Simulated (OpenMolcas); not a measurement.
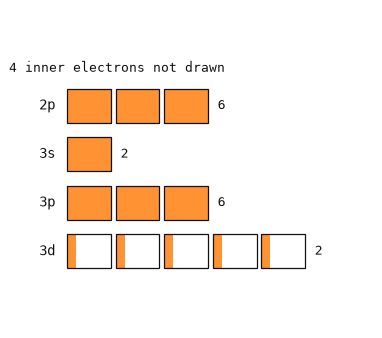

*The outer shells of the leading configuration of the lowest level: a box for each of the 2l + 1 orbitals, shaded by the share of the shell that is filled, with the electron count at the right.*

# Multiconfigurational calculation for Ti²⁺

System: Ti²⁺, among 2 point charges of −2 e at 1.71 Å, linear (D∞h), whose field is part of the energies.
Method: state-averaged CASSCF, active space 2 electrons in the shell 3d, basis ANO-RCC-VTZP, DKH2 scalar Hamiltonian, spin-orbit coupling by RASSI with atomic mean-field integrals (OpenMolcas).

The input:
```
&GATEWAY
Coord
1

Ti 0.0 0.0 0.0
Basis=ANO-RCC-VTZP
Group=XYZ
NoMove
AngMom=0.0 0.0 0.0
AMFI
XField
1 Angstrom 0
0.000000 0.000000 1.710000 -2.000000
&SEWARD
&RASSCF
FileOrb=start.orb
Symmetry=1
Spin=3
nActEl=2 0 0
Inactive=3 6
Ras2=5 0
CIRoot=10 10 1
SDav=10
CIMx=300
Iter=120 100
PrWF=0.3
OrbListing=Nothing
MaxOrb=0
SupSym
1
15 4 5 6 7 8 12 13 14 15 16 17 18 19 20 21
0
>>> COPY $Project.JobIph JOB001
&RASSCF
FileOrb=start.orb
Symmetry=1
Spin=1
nActEl=2 0 0
Inactive=3 6
Ras2=5 0
CIRoot=15 15 1
SDav=15
CIMx=300
Iter=120 100
PrWF=0.3
OrbListing=Nothing
MaxOrb=0
SupSym
1
15 4 5 6 7 8 12 13 14 15 16 17 18 19 20 21
0
>>> COPY $Project.JobIph JOB002
&RASSI
NrOfJobIphs=2 10 15
1 2 3 4 5 6 7 8 9 10
1 2 3 4 5 6 7 8 9 10 11 12 13 14 15
IphNames
JOB001
JOB002
EJob
SpinOrbit
DIPRint=1.0
SOCoupling=1000.0
Subsets=2
Property=9
'ANGMOM' 1 'ANGMOM' 2 'ANGMOM' 3 'MLTPL  1' 1 'MLTPL  1' 2 'MLTPL  1' 3
'AMFI' 1 'AMFI' 2 'AMFI' 3
SOProperty=3
'ANGMOM' 1 'ANGMOM' 2 'ANGMOM' 3
```

The file start.orb holds starting orbitals from an earlier step. A driver script formed the levels outside the program, from RASSI's spin-orbit matrix and the active-space energies, averaged over the components of each term or state.

Run as:
```bash
OMP_NUM_THREADS=1 MOLCAS_MEM=1689 MOLCAS_PROJECT=a pymolcas a.inp > a.log  # once for each step of the input, in one work folder
```

The program's output (extracts):
```
--- SEWARD ---
Basis set label: TI.ANO-RCC...6S5P3D2F1G.

      Electronic valence basis set:
      ------------------
      Associated Effective Charge  22.000000 au
      Associated Actual Charge     22.000000 au
      Nuclear Model: Point charge

      Shell  nPrim  nBasis  Cartesian Spherical Contaminant
         s      21       6        X
         p      15       5        X
         d      10       3                 X
         f       6       2                 X
         g       4       1                 X
                  Relativistic Douglas-Kroll-Hess integrals:
                    - DKH order of Hamiltonian: 2
                    - DKH order of Properties : 0
                  Atomic mean-field integrals
--- RASSCF ---
Wave function specifications:
      -----------------------------

      Number of closed shell electrons          18
      Number of electrons in active shells       2
      Max number of holes in RAS1 space          0
      Max nr of electrons in RAS3 space          0
      Number of inactive orbitals                9
      Number of active orbitals                  5
      Number of secondary orbitals              45
      Spin quantum number                      1.0
      State symmetry                             1
Orbital specifications:
      -----------------------

      Symmetry species                           1   2
                                                ag  au
      Frozen orbitals                            0   0
      Inactive orbitals                          3   6
      Active orbitals                            5   0
      RAS1 orbitals                              0   0
      RAS2 orbitals                              5   0
      RAS3 orbitals                              0   0
      Secondary orbitals                        22  23
      Deleted orbitals                           0   0
      Number of basis functions                 30  29
      Number of CSFs                            10
      Number of root(s) required                10
      Iter CI   SX   CI       RASSCF       Energy    max ROT     max BLB   max BLB  Level Ln srch  Step   QN
          iter iter root      energy       change     param      element    value   shift minimum  type update
 Nr of preliminary CI iterations:   1
        1   1   14    0  -854.51945514    0.00E+00  -2.25E-01*   6  19 2  1.96E-01*  0.09   0.00    SX    NO
        2   1   14    0  -854.55271077   -3.33E-02* -3.69E-02    5  11 2  3.98E-02*  0.09   0.00    SX    NO
        3   1   13    0  -854.55366444   -9.54E-04* -5.28E-02    6  12 2 -2.00E-02*  0.06   0.00    SX    NO
        4   1   14    0  -854.55354529    1.19E-04* -7.21E-02    5  11 2  1.72E-02*  0.09   0.00    SX    NO
        5   1   14    0  -854.55320707    3.38E-04* -5.24E-02    4  10 2 -1.86E-02*  0.05   0.45    SX   YES
        6   1   13    0  -854.55411203   -9.05E-04*  1.15E-02    5  11 2  5.26E-03*  0.08   0.79    QN   YES
        7   1   11    0  -854.55418160   -6.96E-05*  7.14E-04    4  10 2  2.11E-04*  0.07   0.99    QN   YES
        8   1   10    0  -854.55418175   -1.53E-07* -2.86E-04    6  12 2 -8.85E-05   0.07   0.69    QN   YES
        9   1    7    0  -854.55418180   -4.72E-08* -7.73E-06    5   8 2 -9.49E-06   0.07   1.02    QN   YES
       10   1    4    0  -854.55418180   -2.34E-10   1.50E-06    5  11 2  3.02E-06   0.07   1.14    QN   YES
      Convergence after 10 iterations
       11   1    4    0  -854.55418180   -8.41E-12   1.50E-06    6  12 2 -2.33E-07   0.07   1.14    QN   YES
      Natural orbitals and occupation numbers for root  1
      sym 1:   0.982828   0.017172   0.000000   0.017172   0.982828
      Natural orbitals and occupation numbers for root  2
      sym 1:   0.500000   0.500000   0.000000   0.500000   0.500000
      Natural orbitals and occupation numbers for root  3
      sym 1:   0.500000   0.500000  -0.000000   0.500000   0.500000
::    RASSCF root number  1 Total energy:   -854.67727731
::    RASSCF root number  2 Total energy:   -854.62283711
::    RASSCF root number  3 Total energy:   -854.62283711
::    RASSCF root number  4 Total energy:   -854.60546961
::    RASSCF root number  5 Total energy:   -854.60546961
::    RASSCF root number  6 Total energy:   -854.54452004
::    RASSCF root number  7 Total energy:   -854.54452004
::    RASSCF root number  8 Total energy:   -854.51293442
::    RASSCF root number  9 Total energy:   -854.40297637
::    RASSCF root number 10 Total energy:   -854.40297637
--- RASSCF ---
Wave function specifications:
      -----------------------------

      Number of closed shell electrons          18
      Number of electrons in active shells       2
      Max number of holes in RAS1 space          0
      Max nr of electrons in RAS3 space          0
      Number of inactive orbitals                9
      Number of active orbitals                  5
      Number of secondary orbitals              45
      Spin quantum number                      0.0
      State symmetry                             1
Orbital specifications:
      -----------------------

      Symmetry species                           1   2
                                                ag  au
      Frozen orbitals                            0   0
      Inactive orbitals                          3   6
      Active orbitals                            5   0
      RAS1 orbitals                              0   0
      RAS2 orbitals                              5   0
      RAS3 orbitals                              0   0
      Secondary orbitals                        22  23
      Deleted orbitals                           0   0
      Number of basis functions                 30  29
      Number of CSFs                            15
      Number of root(s) required                15
      Iter CI   SX   CI       RASSCF       Energy    max ROT     max BLB   max BLB  Level Ln srch  Step   QN
          iter iter root      energy       change     param      element    value   shift minimum  type update
 Nr of preliminary CI iterations:   1
        1   1   17    0  -854.49896426    0.00E+00  -9.53E-02    6  14 1 -6.60E-03*  0.05   0.00    SX    NO
        2   1   19    0  -854.49735684    1.61E-03* -2.05E-01*   5  11 2 -2.82E-02*  0.00   0.00    SX    NO
        3   1   19    0  -854.48979923    7.56E-03* -3.73E-01*   5  11 2  4.59E-02*  0.11   0.00    SX    NO
        4   1   16    0  -854.46703932    2.28E-02* -3.97E-01*   5  11 2 -8.73E-02*  0.00   0.00    SX    NO
        5   1   20    0  -854.48041988   -1.34E-02* -1.72E-01*   5  11 2  1.01E-01*  0.14   0.55    SX   YES
        6   1   18    0  -854.49955667   -1.91E-02*  1.80E-02    5  11 2  2.46E-02*  0.03   1.07    QN   YES
        7   1   16    0  -854.49995515   -3.98E-04*  8.53E-03    6  12 2 -4.18E-03*  0.03   0.78    QN   YES
        8   1   12    0  -854.50002051   -6.54E-05* -6.14E-04    6  12 2 -6.56E-04*  0.03   1.02    QN   YES
        9   1   12    0  -854.50002171   -1.19E-06*  1.48E-04    4  10 2  2.42E-04*  0.03   0.89    QN   YES
       10   1    9    0  -854.50002176   -5.24E-08*  7.16E-05    5  11 2  1.43E-05   0.03   1.00    QN   YES
       11   1    8    0  -854.50002176   -7.56E-10   2.66E-05    6  12 2 -8.04E-06   0.03   0.62    QN   YES
      Convergence after 11 iterations
       12   1    8    0  -854.50002176   -4.66E-10   2.66E-05    6  12 2 -6.41E-07   0.03   0.62    QN   YES
      Natural orbitals and occupation numbers for root  1
      sym 1:   0.000000   1.000002   0.999998   0.000000   0.000000
      Natural orbitals and occupation numbers for root  2
      sym 1:   0.000000   1.000001   0.999999   0.000000   0.000000
      Natural orbitals and occupation numbers for root  3
      sym 1:   0.034657   0.957904   0.957908   0.034657   0.014875
::    RASSCF root number  1 Total energy:   -854.65047112
::    RASSCF root number  2 Total energy:   -854.65047112
::    RASSCF root number  3 Total energy:   -854.63976692
::    RASSCF root number  4 Total energy:   -854.57569512
::    RASSCF root number  5 Total energy:   -854.57569512
::    RASSCF root number  6 Total energy:   -854.55489244
::    RASSCF root number  7 Total energy:   -854.55489244
::    RASSCF root number  8 Total energy:   -854.49380532
::    RASSCF root number  9 Total energy:   -854.49380530
::    RASSCF root number 10 Total energy:   -854.45911088
::    RASSCF root number 11 Total energy:   -854.45911087
::    RASSCF root number 12 Total energy:   -854.41292189
::    RASSCF root number 13 Total energy:   -854.36889101
::    RASSCF root number 14 Total energy:   -854.36889101
::    RASSCF root number 15 Total energy:   -854.24190589
--- RASSI ---
SPIN-FREE ENERGIES:
  (Shifted by EMIN (a.u.) =       -854.6772773076)

 SF State       Relative EMIN(au)   Rel lowest level(eV)    D:o, cm**(-1)      L_eff

     1             0.0000000000        0.0000000000              0.0000         1.8
    11             0.0268061905        0.7294336046           5883.2788         4.0
    12             0.0268061905        0.7294336046           5883.2788         4.0
    13             0.0375103919        1.0207097622           8232.5794         1.9
     2             0.0544401966        1.4813932159          11948.2421         3.0
     3             0.0544401966        1.4813932159          11948.2421         3.0
     5             0.0718076956        1.9539869394          15759.9675         2.6
     4             0.0718076956        1.9539869394          15759.9675         2.6
    14             0.1015821903        2.7641922165          22294.7138         2.3
    15             0.1015821903        2.7641922165          22294.7138         2.3
    16             0.1223848631        3.3302617815          26860.3727         4.0
    17             0.1223848631        3.3302617815          26860.3727         4.0
     7             0.1327572697        3.6125093414          29136.8528         3.0
     6             0.1327572697        3.6125093414          29136.8528         3.0
     8             0.1643428906        4.4719978742          36069.0953         2.5
    18             0.1834719869        4.9925271016          40267.4467         2.2
    19             0.1834720052        4.9925275986          40267.4507         2.2
    20             0.2181664270        5.9366109101          47881.9961         3.8
    21             0.2181664329        5.9366110713          47881.9974         3.8
    22             0.2643554175        7.1934773711          58019.3078         2.9
     9             0.2743009397        7.4641088185          60202.0976         1.7
    10             0.2743009397        7.4641088185          60202.0976         1.7
    23             0.3083863003        8.3916187293          67682.9696         3.7
    24             0.3083863003        8.3916187293          67682.9696         3.7
    25             0.4353714219       11.8470599208          95552.9823         2.4
     Dipole printing threshold changed to   1.00000000E+00
Eigenvalues of complex Hamiltonian:
   -----------------------------------
  (Shifted by EMIN (a.u.) =       -854.6772773076)

 SO State       Relative EMIN(au)   Rel lowest level(eV)    D:o, cm**(-1)     J-value

     1            -0.0000248176        0.0000000000              0.0000         2.2
     2            -0.0000031228        0.0005903454              4.7615         2.0
     3            -0.0000031228        0.0005903454              4.7615         2.0
     4             0.0267977913        0.7298803703           5886.8822         1.5
     5             0.0267977913        0.7298803703           5886.8822         1.5
     6             0.0375256144        1.0217993074           8241.3672         1.9
     7             0.0537025536        1.4619962482          11791.7950         1.5
     8             0.0537025536        1.4619962482          11791.7950         1.5
     9             0.0544361988        1.4819597517          11952.8115         1.8
    10             0.0544361988        1.4819597517          11952.8115         1.8
    11             0.0551787557        1.5021657534          12115.7839         1.5
    12             0.0551787557        1.5021657534          12115.7839         1.5
    13             0.0716312346        1.9498605110          15726.6856         2.6
    14             0.0716364424        1.9500022248          15727.8286         2.6
    15             0.0717859822        1.9540714100          15760.6488         2.7
    16             0.0717859822        1.9540714100          15760.6488         2.7
    17             0.0719768035        1.9592639202          15802.5292         2.6
    18             0.0719768035        1.9592639202          15802.5292         2.6
    19             0.1015882350        2.7650320213          22301.4873         2.1
    20             0.1015882350        2.7650320213          22301.4873         2.1
    21             0.1223603284        3.3302694779          26860.4348         2.8
    22             0.1223603284        3.3302694779          26860.4348         2.8
    23             0.1323183634        3.6012414135          29045.9708         2.5
    24             0.1323183634        3.6012414135          29045.9708         2.5
    25             0.1327621820        3.6133183341          29143.3778         2.7
    26             0.1327621820        3.6133183341          29143.3778         2.7
    27             0.1332380947        3.6262685788          29247.8286         2.5
    28             0.1332380947        3.6262685788          29247.8286         2.5
    29             0.1643387368        4.4725601611          36073.6305         2.8
    30             0.1643432068        4.4726817981          36074.6116         2.6
    31             0.1643432068        4.4726817981          36074.6116         2.6
    32             0.1834751496        4.9932884817          40273.5876         1.3
    33             0.1834751678        4.9932889785          40273.5916         1.3
    34             0.2181632839        5.9372007035          47886.7531         3.3
    35             0.2181632898        5.9372008647          47886.7544         3.3
    36             0.2643266263        7.1933692434          58018.4357         2.9
    37             0.2740251081        7.4572783777          60147.0064         1.7
    38             0.2740539049        7.4580619776          60153.3266         1.7
    39             0.2743015559        7.4648009050          60207.6797         1.9
    40             0.2743015559        7.4648009050          60207.6797         1.9
    41             0.2745866755        7.4725594061          60270.2562         1.7
Weights of the five most important spin-orbit-free states for each spin-orbit state.

 SO State  Total energy (au)           Spin-free states, spin, and weights
 -------------------------------------------------------------------------------------------------------
    1        -0.000025       1 1.0  0.9994   13 0.0  0.0005    4 1.0  0.0000    5 1.0  0.0000   22 0.0  0.0000
    2        -0.000003       1 1.0  1.0000    5 1.0  0.0000   14 0.0  0.0000    4 1.0  0.0000   24 0.0  0.0000
    3        -0.000003       1 1.0  1.0000    4 1.0  0.0000   15 0.0  0.0000    5 1.0  0.0000   23 0.0  0.0000
    4         0.026798      12 0.0  0.9997    3 1.0  0.0001    2 1.0  0.0001    1 1.0  0.0000   11 0.0  0.0000
    5         0.026798      11 0.0  0.9997    2 1.0  0.0001    3 1.0  0.0001    1 1.0  0.0000   12 0.0  0.0000
    6         0.037526      13 0.0  0.9993    1 1.0  0.0005    4 1.0  0.0001    5 1.0  0.0001   10 1.0  0.0000
    7         0.053703       3 1.0  0.5000    2 1.0  0.5000    7 1.0  0.0000    6 1.0  0.0000   18 0.0  0.0000
    8         0.053703       3 1.0  0.5000    2 1.0  0.5000    6 1.0  0.0000    7 1.0  0.0000   18 0.0  0.0000
    9         0.054436       3 1.0  0.9999    6 1.0  0.0000    7 1.0  0.0000   17 0.0  0.0000   16 0.0  0.0000
   10         0.054436       2 1.0  0.9999    6 1.0  0.0000    7 1.0  0.0000   16 0.0  0.0000   17 0.0  0.0000
   11         0.055179       2 1.0  0.4999    3 1.0  0.4999   12 0.0  0.0001   11 0.0  0.0001   13 0.0  0.0000
   12         0.055179       2 1.0  0.4999    3 1.0  0.4999   11 0.0  0.0001   12 0.0  0.0001   13 0.0  0.0000
```

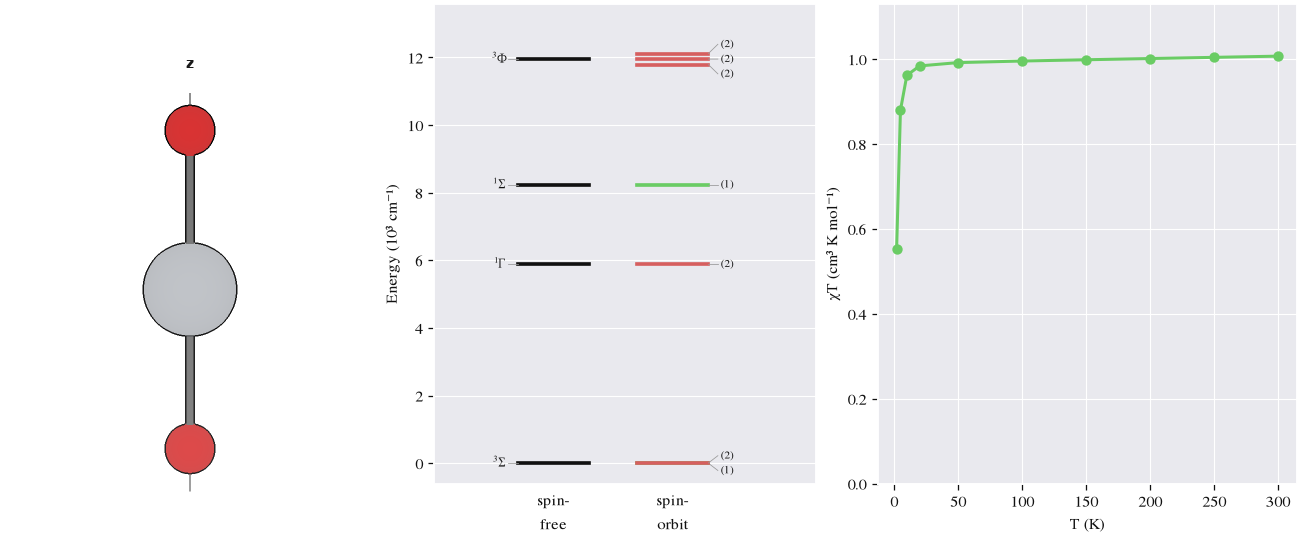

*Ti²⁺ (3d²) among 2 point charges of −2 e at 1.71 Å, arranged as: linear (D∞h), with its levels and susceptibility. Labels give the representation in O, Td, D4 or D3 as the site allows (double group for half-integer spin) where it could be assigned and, in brackets, the degeneracy; spin-free states, where drawn, share the zero of the spin-orbit levels. Powder susceptibility by Van Vleck's formula.*

The ground level is non-degenerate, 100 % from states of spin multiplicity 3. The next level lies at 4.8 cm⁻¹. The lowest spin-free state is ³Σ; of the same spin there follows at 11,900 cm⁻¹ (³Φ) above it. χT is 0.553 cm³ K mol⁻¹ at 2 K and 1.01 at 300 K, an effective moment of 2.84 μB.

Results in brief:

```tsv
quantity	value
outcome	converged
energy of the lowest spin-free term	−854.67728 hartree
energy of the lowest spin-orbit level	−854.67730 hartree
largest spread among components of a term	0.0 cm⁻¹
hardware	1 CPU thread, shared host
wall time	5.1 s
```

Notes:

Without dynamic correlation the splittings between terms come out too large, often by 20 to 50 %. Caveats: point charges lack covalency, field too small at true ligand charges.
